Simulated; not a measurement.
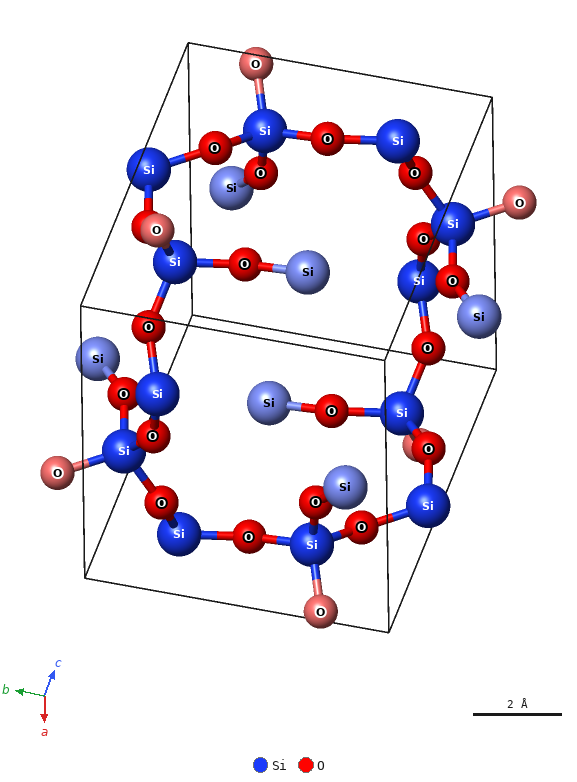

Fig. 1: The structure as given in the input (ball-and-stick view of the cell of the calculation, seen at an oblique angle; neighbours outside the cell are drawn fainter). An atom can appear more than once, as a periodic image.

Geometry relaxation of SiO2 (part 1 of 3)

The run: geometry relaxation of SiO2 (18 atoms in the cell). Method and program: DFT PBEsol, scalar-relativistic, plane waves, PAW, no spin polarisation.

The structure derives from a Materials Project entry.

The input
```yaml
crystal:
  lattice:
    - [6.2458945477, 3.6060688985, 2.3708512724]
    - [-6.2458945477, 3.6060688985, 2.3708512724]
    - [0.0, -7.2121377969, 2.3708512724]
  atoms:
    - { symbol: Si, position: [0.21438067, 0.72974754, 0.94299769] }
    - { symbol: Si, position: [0.72974754, 0.94299769, 0.21438067] }
    - { symbol: Si, position: [0.78561933, 0.27025246, 0.05700231] }
    - { symbol: Si, position: [0.27025246, 0.05700231, 0.78561933] }
    - { symbol: Si, position: [0.94299769, 0.21438067, 0.72974754] }
    - { symbol: Si, position: [0.05700231, 0.78561933, 0.27025246] }
    - { symbol: O, position: [0.5369346, 0.22270739, 0.97002496] }
    - { symbol: O, position: [0.83420903, 0.1565717, 0.19610937] }
    - { symbol: O, position: [0.02997504, 0.4630654, 0.77729261] }
    - { symbol: O, position: [0.4630654, 0.77729261, 0.02997504] }
    - { symbol: O, position: [0.80389063, 0.16579097, 0.8434283] }
    - { symbol: O, position: [0.8434283, 0.80389063, 0.16579097] }
    - { symbol: O, position: [0.1565717, 0.19610937, 0.83420903] }
    - { symbol: O, position: [0.16579097, 0.8434283, 0.80389063] }
    - { symbol: O, position: [0.19610937, 0.83420903, 0.1565717] }
    - { symbol: O, position: [0.77729261, 0.02997504, 0.4630654] }
    - { symbol: O, position: [0.22270739, 0.97002496, 0.5369346] }
    - { symbol: O, position: [0.97002496, 0.5369346, 0.22270739] }
basis:
  ecutwfc: 420
kpoints:
  mp_grid: { grid: [6, 6, 6] }
hamiltonian:
  xc: pbesol
scf:
  occupations: { method: gaussian, width: 0.02 }
output:
  forces: true
  stress: true
  eigenvalues: true
relax:
  adjacent_minimum: "off"
  f_tol: 0.005
  max_steps: 80
  cell: { stress_tol: 0.05 }
```

Command:
```bash
dft run input.yaml --threads 4 --pin off --max-ram 9216MiB --backend cpu --events-out ev --progress --plain --runs-dir out
```

What the program printed
```
Engine: dft, aarch64-unknown-linux-gnu
Pseudopotentials: kind: paw
Pseudopotential: Si, paw, valence charge 4, recommended cutoff 420 eV (normal), Si.paw
Pseudopotential: O, paw, valence charge 6, recommended cutoff 420 eV (normal), O.paw
Functional definition: PBEsol
  exchange = pbesol_x
  correlation = pbesol_c
Crystal: 18 atoms, lattice volume = 320.394 Å³
Basis set: ecut = 420 eV, 6247 PW (Γ), exchange–correlation on 108×108×108 points (8 copies of the dense FFT grid, shifted against one another)
Bands: 66, of which v1, the nominal top of the filled ones, is band 48 counted from 1 (47 counted from 0)
Symmetry: 6 space group operations
Space group: R-3 (ITA 148), of the structure as read, at distance tolerance 6.8e-5 Å
k-points: 40 of 216
Non-local potential: Si, projectors of the file, l = 0: 2, l = 1: 2, l = 2: 2
Non-local potential: O, projectors of the file, l = 0: 2, l = 1: 2, l = 2: 1
PAW form: soft (Blöchl's): semilocal exchange-correlation on the pseudo side does not see the compensation charge
PAW frozen core: Si, regenerated for the run's functional, and the local potential with it (the file was generated under x = pbe(κ = 0.804, μ = 0.2195149727645171), c = pbe(β = 0.06672455060314922))
PAW frozen core: O, regenerated for the run's functional, and the local potential with it (the file was generated under x = pbe(κ = 0.804, μ = 0.2195149727645171), c = pbe(β = 0.06672455060314922))
PAW one-centre angular grid: Si, 110 points (default); XC on 64 Gauss nodes
PAW one-centre angular grid: O, 110 points (default); XC on 64 Gauss nodes
Initial density: superposition of atomic densities (neutral atoms: chi_scale 0, normalization atom), corrected by the library's trained network
Initial wavefunctions: pseudopotential atomic-orbital guess
Functional: x = pbesol(κ = 0.804, μ = 0.12345679012345678), c = pbesol(β = 0.046)
SCF iter   1: F=—  HF=-10479.669095 eV  |F-HF|=—  |Δ(HF+E_count)|=         —  Δρ=1.02e-2  dr2=2.53e-1  ethr=1.77e-3  ⟨swp⟩=7.9  Hψ=14037  notcnv=0  defer=89
preconditioner: auto → Resta (q_TF=auto, 2.232 Å⁻¹)  ε∞=2.5  [insulator: Δε(μ)=5.647 eV  Ē_g=16.361 eV  σ=0.020 eV  W_gap=1.00  n_scr=54 (ndim 8)  ℏωp=20.3 eV  f_vac=0.354  D(μ)=0.00/eV (n_scr^D=0)  ε∞_Penn≈2.5  vacuum switching on, ρ_ref=1.9e-2 e/Å³]
SCF iter   2: F=—  HF=-10479.596706 eV  |F-HF|=—  |Δ(HF+E_count)|=   7.24e-2  Δρ=1.63e-3  dr2=2.98e-3  ethr=2.63e-4  ⟨swp⟩=2.6  Hψ=4745  notcnv=0  defer=503
SCF iter   3: F=—  HF=-10479.597616 eV  |F-HF|=—  |Δ(HF+E_count)|=   9.09e-4  Δρ=5.96e-4  dr2=6.25e-4  ethr=3.11e-6  ⟨swp⟩=2.9  Hψ=4015  notcnv=0  defer=503
SCF iter   4: F=—  HF=-10479.598444 eV  |F-HF|=—  |Δ(HF+E_count)|=   8.28e-4  Δρ=7.19e-5  dr2=1.45e-5  ethr=6.51e-7  ⟨swp⟩=3.2  Hψ=3491  notcnv=0  defer=503
SCF iter   5: F=—  HF=-10479.598267 eV  |F-HF|=—  |Δ(HF+E_count)|=   1.77e-4  Δρ=1.46e-5  dr2=4.43e-7  ethr=1.51e-8  ⟨swp⟩=2.6  Hψ=4223  notcnv=0  defer=503
SCF iter   6: F=—  HF=-10479.598267 eV  |F-HF|=—  |Δ(HF+E_count)|=   7.10e-7  Δρ=9.12e-6  dr2=1.98e-7  ethr=1.04e-10  ⟨swp⟩=15.2  Hψ=16295  notcnv=0
SCF iter   7: F=-10479.598267 eV  HF=-10479.598267 eV  |F-HF|=3.23e-9  |Δ(HF+E_count)|=   4.75e-8  Δρ=1.69e-6  dr2=6.40e-9  ethr=1.04e-10  ⟨swp⟩=6.0  Hψ=10532  notcnv=0
SCF 1 converged in 7 iterations: F = -10479.598267 eV  dr2 = 6.40e-9
  greatest PAW one-centre occupation: 0.861 electrons in one spin orbital (limit 2), on the O atom at site 14 (counted from 0), in its partial waves of l = 0
relax step   1: F+E_penalty+E_count = -10479.59826726 eV  Δ(F+E_penalty+E_count) = +0.000e0 eV  max|allowed force component| = 1.758e-1 eV/Å  Δτ_max = 0.0000 Å  P = +1.801 GPa  Ω = 320.394 Å³  (7 SCF iters, dr2 threshold 1.00e-7 eV, accepted)
Crystal: 18 atoms, lattice volume = 322.586 Å³
Basis set: ecut = 420 eV, 6283 PW (Γ), exchange–correlation on 108×108×108 points (8 copies of the dense FFT grid, shifted against one another)
Initial density: handed on by an earlier stage of this run
Initial wavefunctions: those handed on with the density
iter 1 solved again at ethr=6.17e-6 eV; its pass at ethr=3.10e-3 eV (dr2=5.92e-3 eV) is discarded
SCF iter   1: F=—  HF=-10479.611301 eV  |F-HF|=—  |Δ(HF+E_count)|=         —  Δρ=1.35e-3  dr2=4.98e-3  ethr=6.17e-6  ⟨swp⟩=4.7  Hψ=10859  notcnv=0  defer=5
preconditioner: auto → Resta (q_TF=auto, 2.229 Å⁻¹)  ε∞=2.5  [insulator: Δε(μ)=5.715 eV  Ē_g=16.385 eV  σ=0.020 eV  W_gap=1.00  n_scr=54 (ndim 8)  ℏωp=20.3 eV  f_vac=0.354  D(μ)=0.00/eV (n_scr^D=0)  ε∞_Penn≈2.5  vacuum switching on, ρ_ref=1.9e-2 e/Å³]
SCF iter   2: F=—  HF=-10479.609830 eV  |F-HF|=—  |Δ(HF+E_count)|=   1.47e-3  Δρ=5.06e-4  dr2=5.18e-4  ethr=5.18e-6  ⟨swp⟩=2.1  Hψ=4680  notcnv=0  defer=1
SCF iter   3: F=—  HF=-10479.609522 eV  |F-HF|=—  |Δ(HF+E_count)|=   3.08e-4  Δρ=2.17e-4  dr2=1.31e-4  ethr=5.40e-7  ⟨swp⟩=2.0  Hψ=4114  notcnv=0  defer=1
SCF iter   4: F=—  HF=-10479.609500 eV  |F-HF|=—  |Δ(HF+E_count)|=   2.14e-5  Δρ=2.63e-5  dr2=2.00e-6  ethr=1.36e-7  ⟨swp⟩=2.1  Hψ=4517  notcnv=0  defer=1
SCF iter   5: F=-10479.609502 eV  HF=-10479.609502 eV  |F-HF|=8.47e-9  |Δ(HF+E_count)|=   1.83e-6  Δρ=6.00e-6  dr2=8.91e-8  ethr=1.87e-9  ⟨swp⟩=10.3  Hψ=13716  notcnv=0
SCF 2 converged in 5 iterations: F = -10479.609502 eV  dr2 = 8.91e-8
  greatest PAW one-centre occupation: 0.861 electrons in one spin orbital (limit 2), on the O atom at site 13 (counted from 0), in its partial waves of l = 0
relax step   2: F+E_penalty+E_count = -10479.60950224 eV  Δ(F+E_penalty+E_count) = -1.123e-2 eV  max|allowed force component| = 1.107e-1 eV/Å  Δτ_max = 0.0043 Å  P = +0.937 GPa  Ω = 322.586 Å³  energy of the carried Pulay correction = -6.308e-3 eV  (5 SCF iters, dr2 threshold 1.80e-6 eV, accepted)
Crystal: 18 atoms, lattice volume = 325.149 Å³
Basis set: ecut = 420 eV, 6337 PW (Γ), exchange–correlation on 108×108×108 points (8 copies of the dense FFT grid, shifted against one another)
iter 1 solved again at ethr=8.94e-6 eV; its pass at ethr=3.10e-3 eV (dr2=8.58e-3 eV) is discarded
SCF iter   1: F=—  HF=-10479.612469 eV  |F-HF|=—  |Δ(HF+E_count)|=         —  Δρ=1.67e-3  dr2=7.24e-3  ethr=8.94e-6  ⟨swp⟩=5.5  Hψ=11309  notcnv=0  defer=3
preconditioner: auto → Resta (q_TF=auto, 2.226 Å⁻¹)  ε∞=2.5  [insulator: Δε(μ)=5.681 eV  Ē_g=16.324 eV  σ=0.020 eV  W_gap=1.00  n_scr=54 (ndim 8)  ℏωp=20.2 eV  f_vac=0.356  D(μ)=0.00/eV (n_scr^D=0)  ε∞_Penn≈2.5  vacuum switching on, ρ_ref=1.9e-2 e/Å³]
SCF iter   2: F=—  HF=-10479.610418 eV  |F-HF|=—  |Δ(HF+E_count)|=   2.05e-3  Δρ=6.67e-4  dr2=8.43e-4  ethr=7.55e-6  ⟨swp⟩=2.2  Hψ=4802  notcnv=0  defer=9
SCF iter   3: F=—  HF=-10479.610054 eV  |F-HF|=—  |Δ(HF+E_count)|=   3.64e-4  Δρ=2.76e-4  dr2=1.91e-4  ethr=8.78e-7  ⟨swp⟩=2.0  Hψ=4254  notcnv=0  defer=7
SCF iter   4: F=—  HF=-10479.610030 eV  |F-HF|=—  |Δ(HF+E_count)|=   2.34e-5  Δρ=3.48e-5  dr2=3.29e-6  ethr=1.99e-7  ⟨swp⟩=2.1  Hψ=4550  notcnv=0  defer=7
SCF iter   5: F=-10479.610033 eV  HF=-10479.610033 eV  |F-HF|=2.48e-7  |Δ(HF+E_count)|=   2.91e-6  Δρ=1.34e-5  dr2=4.43e-7  ethr=1.87e-9  ⟨swp⟩=10.2  Hψ=13755  notcnv=0
SCF 3 converged in 5 iterations: F = -10479.610033 eV  dr2 = 4.43e-7
  greatest PAW one-centre occupation: 0.860 electrons in one spin orbital (limit 2), on the O atom at site 14 (counted from 0), in its partial waves of l = 0
relax step   3: F+E_penalty+E_count = -10479.61003309 eV  Δ(F+E_penalty+E_count) = -5.308e-4 eV  max|allowed force component| = 3.165e-2 eV/Å  Δτ_max = 0.0068 Å  P = -0.028 GPa  Ω = 325.149 Å³  energy of the carried Pulay correction = -1.363e-2 eV  (5 SCF iters, dr2 threshold 1.80e-6 eV, accepted)
Crystal: 18 atoms, lattice volume = 324.602 Å³
iter 1 solved again at ethr=5.77e-6 eV; its pass at ethr=3.10e-3 eV (dr2=5.54e-3 eV) is discarded
SCF iter   1: F=—  HF=-10479.615282 eV  |F-HF|=—  |Δ(HF+E_count)|=         —  Δρ=1.76e-3  dr2=6.12e-3  ethr=5.77e-6  ⟨swp⟩=5.7  Hψ=13020  notcnv=0  defer=5
preconditioner: auto → Resta (q_TF=auto, 2.227 Å⁻¹)  ε∞=2.5  [insulator: Δε(μ)=5.707 eV  Ē_g=16.345 eV  σ=0.020 eV  W_gap=1.00  n_scr=54 (ndim 8)  ℏωp=20.2 eV  f_vac=0.354  D(μ)=0.00/eV (n_scr^D=0)  ε∞_Penn≈2.5  vacuum switching on, ρ_ref=1.9e-2 e/Å³]
SCF iter   2: F=—  HF=-10479.613720 eV  |F-HF|=—  |Δ(HF+E_count)|=   1.56e-3  Δρ=9.10e-4  dr2=1.44e-3  ethr=5.77e-6  ⟨swp⟩=2.1  Hψ=3933  notcnv=0  defer=2
SCF iter   3: F=—  HF=-10479.613390 eV  |F-HF|=—  |Δ(HF+E_count)|=   3.29e-4  Δρ=1.15e-4  dr2=2.48e-5  ethr=1.50e-6  ⟨swp⟩=2.2  Hψ=3867  notcnv=0  defer=2
SCF iter   4: F=—  HF=-10479.613196 eV  |F-HF|=—  |Δ(HF+E_count)|=   1.94e-4  Δρ=6.50e-5  dr2=9.49e-6  ethr=2.58e-8  ⟨swp⟩=2.0  Hψ=4529  notcnv=0  defer=2
SCF iter   5: F=—  HF=-10479.613194 eV  |F-HF|=—  |Δ(HF+E_count)|=   2.19e-6  Δρ=1.04e-5  dr2=1.81e-7  ethr=9.88e-9  ⟨swp⟩=2.0  Hψ=4133  notcnv=0  defer=2
SCF iter   6: F=—  HF=-10479.613194 eV  |F-HF|=—  |Δ(HF+E_count)|=   1.45e-7  Δρ=5.76e-6  dr2=7.38e-8  ethr=6.52e-11  ⟨swp⟩=10.2  Hψ=13846  notcnv=0
SCF iter   7: F=-10479.613194 eV  HF=-10479.613194 eV  |F-HF|=4.62e-10  |Δ(HF+E_count)|=   1.31e-8  Δρ=6.32e-7  dr2=7.21e-10  ethr=6.52e-11  ⟨swp⟩=4.0  Hψ=8170  notcnv=0
SCF 4 converged in 7 iterations: F = -10479.613194 eV  dr2 = 7.21e-10
relax step   4: F+E_penalty+E_count = -10479.61319390 eV  Δ(F+E_penalty+E_count) = -3.161e-3 eV  max|allowed force component| = 8.645e-3 eV/Å  Δτ_max = 0.0162 Å  P = -0.001 GPa  Ω = 324.602 Å³  energy of the carried Pulay correction = -1.207e-2 eV  (7 SCF iters, dr2 threshold 6.26e-8 eV, accepted)
Crystal: 18 atoms, lattice volume = 324.365 Å³
iter 1 solved again at ethr=9.15e-7 eV; its pass at ethr=3.10e-3 eV (dr2=8.79e-4 eV) is discarded
SCF iter   1: F=—  HF=-10479.614510 eV  |F-HF|=—  |Δ(HF+E_count)|=         —  Δρ=6.95e-4  dr2=9.96e-4  ethr=9.15e-7  ⟨swp⟩=5.1  Hψ=11631  notcnv=0  defer=4
preconditioner: auto → Resta (q_TF=auto, 2.227 Å⁻¹)  ε∞=2.5  [insulator: Δε(μ)=5.708 eV  Ē_g=16.346 eV  σ=0.020 eV  W_gap=1.00  n_scr=54 (ndim 8)  ℏωp=20.2 eV  f_vac=0.354  D(μ)=0.00/eV (n_scr^D=0)  ε∞_Penn≈2.5  vacuum switching on, ρ_ref=1.9e-2 e/Å³]
SCF iter   2: F=—  HF=-10479.614247 eV  |F-HF|=—  |Δ(HF+E_count)|=   2.63e-4  Δρ=3.58e-4  dr2=2.29e-4  ethr=9.15e-7  ⟨swp⟩=2.1  Hψ=3912  notcnv=0  defer=1
SCF iter   3: F=—  HF=-10479.614189 eV  |F-HF|=—  |Δ(HF+E_count)|=   5.76e-5  Δρ=7.71e-5  dr2=1.27e-5  ethr=2.38e-7  ⟨swp⟩=2.2  Hψ=3888  notcnv=0
SCF iter   4: F=—  HF=-10479.614118 eV  |F-HF|=—  |Δ(HF+E_count)|=   7.10e-5  Δρ=2.40e-5  dr2=1.23e-6  ethr=1.32e-8  ⟨swp⟩=2.0  Hψ=4279  notcnv=0
SCF iter   5: F=—  HF=-10479.613985 eV  |F-HF|=—  |Δ(HF+E_count)|=   1.33e-4  Δρ=5.81e-6  dr2=6.81e-8  ethr=1.28e-9  ⟨swp⟩=2.0  Hψ=3849  notcnv=0
SCF iter   6: F=—  HF=-10479.613985 eV  |F-HF|=—  |Δ(HF+E_count)|=   2.15e-8  Δρ=1.83e-6  dr2=6.98e-9  ethr=7.09e-11  ⟨swp⟩=2.0  Hψ=4083  notcnv=0
SCF iter   7: F=-10479.613985 eV  HF=-10479.613985 eV  |F-HF|=1.09e-10  |Δ(HF+E_count)|=   2.81e-9  Δρ=2.14e-7  dr2=9.64e-11  ethr=4.87e-12  ⟨swp⟩=10.0  Hψ=12996  notcnv=0
SCF 5 converged in 7 iterations: F = -10479.613985 eV  dr2 = 9.64e-11
relax step   5: F+E_penalty+E_count = -10479.61398480 eV  Δ(F+E_penalty+E_count) = -7.909e-4 eV  max|allowed force component| = 2.617e-3 eV/Å  Δτ_max = 0.0058 Å  P = -0.001 GPa  Ω = 324.365 Å³  energy of the carried Pulay correction = -1.140e-2 eV  (7 SCF iters, dr2 threshold 4.67e-9 eV, accepted)
Initial wavefunctions: pseudopotential atomic-orbital guess (no wavefunctions were taken with the density)
iter 1 solved again at ethr=5.41e-7 eV; its pass at ethr=3.10e-3 eV (dr2=5.20e-4 eV) is discarded
```

The PBEsol cell relaxation behind this (18 atoms in its input) needed 2.4 min on 4 threads of Arm Neoverse V1, with a peak memory of 1.3 GiB. The host was shared with other jobs. The program was a development build.
